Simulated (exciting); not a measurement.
# O K-edge absorption of LaGaO3, all-electron BSE

Aim: the O K absorption edge of LaGaO3 with the electron–hole interaction treated explicitly, and what each term of the kernel does.

Program: exciting sodium. Level of theory: X-ray absorption, core-level Bethe-Salpeter equation, exchange and statically screened direct term, Tamm-Dancoff, all-electron LAPW+lo LDA. Results are calculated unless marked as measured.

**1. Starting point**

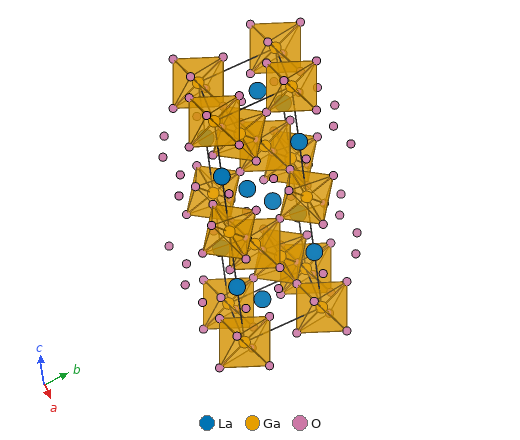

The starting structure, seen from a free direction (lanthanum blue, gallium orange, oxygen pink). This picture shows the conventional cell, with its axes. Some periodic images of atoms are drawn too.

As a file:

```
La Ga O
1.0
     2.77145    1.60010    4.47760
    -2.77145    1.60010    4.47760
     0.00000   -3.20019    4.47760
La Ga O
2 2 6
Cartesian
  0.0000 0.0000 10.0746
  0.0000 0.0000 3.3582
  0.0000 0.0000 6.7164
  0.0000 0.0000 0.0000
  -1.2338 1.0631 5.5970
  1.5376 0.5370 5.5970
  -0.3038 -1.6001 5.5970
  1.2338 -1.0631 7.8358
  -1.5376 -0.5370 7.8358
  0.3038 1.6001 7.8358
```

Differences between curves are given as r.m.s. difference over r.m.s. height.

**2. Ground state**

The species files are the program's own, with muffin-tin radii set in the input.

input.xml

```
<input>
  <title>LaGaO3</title>
  <structure speciespath="." autormt="false" epslat="1.0e-5">
    <crystal>
      <basevect>5.2372814671 3.0237458648 8.4614376941</basevect>
      <basevect>-5.2372814671 3.0237458648 8.4614376941</basevect>
      <basevect>0.0000000000 -6.0474917298 8.4614376941</basevect>
    </crystal>
    <species speciesfile="La.xml" rmt="2.310">
      <atom coord="0.7500000000 0.7500000000 0.7500000000"/>
      <atom coord="0.2500000000 0.2500000000 0.2500000000"/>
    </species>
    <species speciesfile="Ga.xml" rmt="2.100">
      <atom coord="0.5000000000 0.5000000000 0.5000000000"/>
      <atom coord="0.0000000000 0.0000000000 0.0000000000"/>
    </species>
    <species speciesfile="O.xml" rmt="1.523">
      <atom coord="0.3048000000 0.7500000000 0.1952000000"/>
      <atom coord="0.7500000000 0.1952000000 0.3048000000"/>
      <atom coord="0.1952000000 0.3048000000 0.7500000000"/>
      <atom coord="0.6952000000 0.2500000000 0.8048000000"/>
      <atom coord="0.2500000000 0.8048000000 0.6952000000"/>
      <atom coord="0.8048000000 0.6952000000 0.2500000000"/>
    </species>
  </structure>
  <groundstate do="fromscratch" xctype="LDA_PW" ngridk="3 3 3" rgkmax="6.5" gmaxvr="14" nempty="8" swidth="0.001" maxscl="100" epsengy="1e-5"/>
</input>
```

Launch:

```sh
> OMP_NUM_THREADS=1 mpirun -n 2 exciting
```

The log of the run:

```text
EXCITING SODIUM started
********************************************************************************
* Ground-state run starting from atomic densities                              *
********************************************************************************
+ Starting initialization                                                      +
 Lattice vectors (cartesian) :
      5.2372814671      3.0237458648      8.4614376941
     -5.2372814671      3.0237458648      8.4614376941
      0.0000000000     -6.0474917298      8.4614376941
 Reciprocal lattice vectors (cartesian) :
      0.5998517882      0.3463245914      0.2475223689
     -0.5998517882      0.3463245914      0.2475223689
      0.0000000000     -0.6926491828      0.2475223689
 Unit cell volume                           :     803.9825329190
 Brillouin zone volume                      :       0.3085268688
 Species :    1 (La)
     parameters loaded from                 :    La.xml
     name                                   :    lanthanum
     nuclear charge                         :     -57.00000000
     electronic charge                      :      57.00000000
     atomic mass                            :  253209.23640000
     muffin-tin radius                      :       2.31000000
     # of radial points in muffin-tin       :     600
     atomic positions (lattice) :
       1 :   0.00000000  0.00000000  0.00000000
       2 :   0.50000000  0.50000000  0.50000000
 Species :    2 (Ga)
     parameters loaded from                 :    Ga.xml
     name                                   :    gallium
     nuclear charge                         :     -31.00000000
     electronic charge                      :      31.00000000
     atomic mass                            :  127097.25380000
     muffin-tin radius                      :       2.10000000
     # of radial points in muffin-tin       :     350
     atomic positions (lattice) :
       1 :   0.75000000  0.75000000  0.75000000
       2 :   0.25000000  0.25000000  0.25000000
 Species :    3 (O)
     parameters loaded from                 :    O.xml
     name                                   :    oxygen
     nuclear charge                         :      -8.00000000
     electronic charge                      :       8.00000000
     atomic mass                            :   29165.12203000
     muffin-tin radius                      :       1.52300000
     # of radial points in muffin-tin       :     250
     atomic positions (lattice) :
       1 :   0.55480000  0.00000000  0.44520000
       2 :   0.00000000  0.44520000  0.55480000
       3 :   0.44520000  0.55480000  0.00000000
       4 :   0.94520000  0.50000000  0.05480000
       5 :   0.50000000  0.05480000  0.94520000
       6 :   0.05480000  0.94520000  0.50000000
 Total number of atoms per unit cell        :      10
 Spin treatment                             :    spin-unpolarised
 Number of Bravais lattice symmetries       :      12
 Number of crystal symmetries               :      12
 k-point grid                               :       3    3    3
 Total number of k-points                   :       6
 k-point set is reduced with crystal symmetries
 R^MT_min * |G+k|_max (rgkmax)              :       6.50000000
 Species with R^MT_min                      :       3 (O)
 Maximum |G+k| for APW functions            :       4.26789232
 Maximum |G| for potential and density      :      14.00000000
 G-vector grid sizes                        :      48    48    48
 Total number of G-vectors                  :   37243
 Maximum angular momentum used for
     APW functions                          :       8
     computing H and O matrix elements      :       8
     potential and density                  :       8
     inner part of muffin-tin               :       2
 Total nuclear charge                       :    -224.00000000
 Total electronic charge                    :     224.00000000
 Total core charge                          :     140.00000000
 Total valence charge                       :      84.00000000
 Number of empty states                     :       8
 Total number of valence states             :      51
 Maximum Hamiltonian size                   :    1139
 Maximum number of plane-waves              :    1061
 Total number of local-orbitals             :      78
 Exchange-correlation type                  :       3
     Perdew-Wang, Phys. Rev. B 45, 13244 (1992)
 Smearing scheme                            :    Gaussian
 Smearing width                             :       0.00100000
 Using multisecant Broyden potential mixing
+ Ending initialization                                                        +
********************************************************************************
* Groundstate module started                                                   *
********************************************************************************
 Output level for this task is set to normal
+ Self-consistent loop started                                                 +
 Density and potential initialised from atomic data
+ SCF iteration number :    1                                                  +
 Total energy                               :    -21302.21110386
 _______________________________________________________________
 Fermi energy                               :         0.29610545
 Kinetic energy                             :     22588.79728095
 Coulomb energy                             :    -43299.94608195
 Exchange energy                            :      -570.99910601
 Correlation energy                         :       -20.06319685
 DOS at Fermi energy (states/Ha/cell)       :         0.00000000
 Electron charges :
     core                                   :       140.00000000
     core leakage                           :         0.01424630
     valence                                :        84.00000000
     interstitial                           :        16.12714713
     charge in muffin-tin spheres :
                  atom     1    La          :        52.97320951
                  atom     2    La          :        52.97320951
                  atom     3    Ga          :        28.79162381
                  atom     4    Ga          :        28.79162381
                  atom     5     O          :         7.39053104
                  atom     6     O          :         7.39053104
                  atom     7     O          :         7.39053104
                  atom     8     O          :         7.39053104
                  atom     9     O          :         7.39053104
                  atom    10     O          :         7.39053104
     total charge in muffin-tins            :       207.87285287
     total charge                           :       224.00000000
 Estimated fundamental gap                  :         0.20133412
        valence-band maximum at    1      0.0000  0.0000  0.0000
     conduction-band minimum at    1      0.0000  0.0000  0.0000
[... further iterations ...]
| Convergence targets achieved. Performing final SCF iteration                 +
 Total energy                               :    -21314.64379339
 _______________________________________________________________
 Fermi energy                               :         0.34797456
 Kinetic energy                             :     22573.77093297
 Coulomb energy                             :    -43298.49234831
 Exchange energy                            :      -569.91012199
 Correlation energy                         :       -20.01225606
 DOS at Fermi energy (states/Ha/cell)       :         0.00000000
 Electron charges :
     core                                   :       140.00000000
     core leakage                           :         0.01383637
     valence                                :        84.00000000
     interstitial                           :        17.83584360
     charge in muffin-tin spheres :
                  atom     1    La          :        53.25382186
                  atom     2    La          :        53.25382186
                  atom     3    Ga          :        29.09401025
                  atom     4    Ga          :        29.09401025
                  atom     5     O          :         6.91141537
                  atom     6     O          :         6.91141537
                  atom     7     O          :         6.91141537
                  atom     8     O          :         6.91141537
                  atom     9     O          :         6.91141537
                  atom    10     O          :         6.91141537
     total charge in muffin-tins            :       206.16415640
     total charge                           :       224.00000000
 Estimated fundamental gap                  :         0.12822645
        valence-band maximum at    4      0.6667  0.3333  0.0000
     conduction-band minimum at    1      0.0000  0.0000  0.0000
+ Self-consistent loop stopped                                                 +
 STATE.OUT is written
********************************************************************************
* Groundstate module stopped                                                   *
********************************************************************************
 Total time spent (seconds)                 :       165.56
| EXCITING SODIUM stopped                                                      =
```

Wall time 2.8 min (2 MPI ranks of Arm Neoverse V2, shared host).

The mesh shows a gap of 3.49 eV. Core levels (Dirac, from the valence top):

| atom | level | energy (eV) |
| --- | --- | --- |
| O | 1s1/2 | -500.0 |

**3. A richer basis for the empty states**

Each species file gets more local orbitals, built from u and its energy derivative at 0.15 Ha and u at 0.9 Ha.

input.xml is that of step 2.

SPECIES.xml, added lines

```
<lo l="L">  <!-- L = 0, 1, 2, and 3 from Cs on -->
  <wf matchingOrder="0" trialEnergy="0.1500" searchE="false"/>
  <wf matchingOrder="1" trialEnergy="0.1500" searchE="false"/>
  <wf matchingOrder="0" trialEnergy="0.9000" searchE="false"/>
</lo>
```

Launch:

```sh
> OMP_NUM_THREADS=1 mpirun -n 2 exciting
```

The log of the run:

```text
EXCITING SODIUM started
********************************************************************************
* Ground-state run starting from atomic densities                              *
********************************************************************************
+ Starting initialization                                                      +
[... lattice and species ...]
 Spin treatment                             :    spin-unpolarised
 Number of Bravais lattice symmetries       :      12
[...]
valence-band maximum at    4      0.6667  0.3333  0.0000
     conduction-band minimum at    1      0.0000  0.0000  0.0000
+ Self-consistent loop stopped                                                 +
 STATE.OUT is written
********************************************************************************
* Groundstate module stopped                                                   *
********************************************************************************
 Total time spent (seconds)                 :       197.39
| EXCITING SODIUM stopped                                                      =
[key lines of the parts left out:]
Total energy                               :    -21314.64534268
Fermi energy                               :         0.34830364
```

It took 3.3 min on 2 MPI ranks.

Against the first ground state the total energy moves by -4 meV an atom and the gap by 0.00 eV.

[end of part 1 of 3]

[Banner, clock and machine lines of the logs are left out without a mark of their own.]

[Logs are printed without paths, hosts, clocks, repeated set-up lines and the standing remarks that a program may print on its own settings, such as how far it seeks lower states.]

[Hosts, paths, dates, database ids (printed as entryN), source tags and the programs' standing remarks are cut or masked in the printed files.]
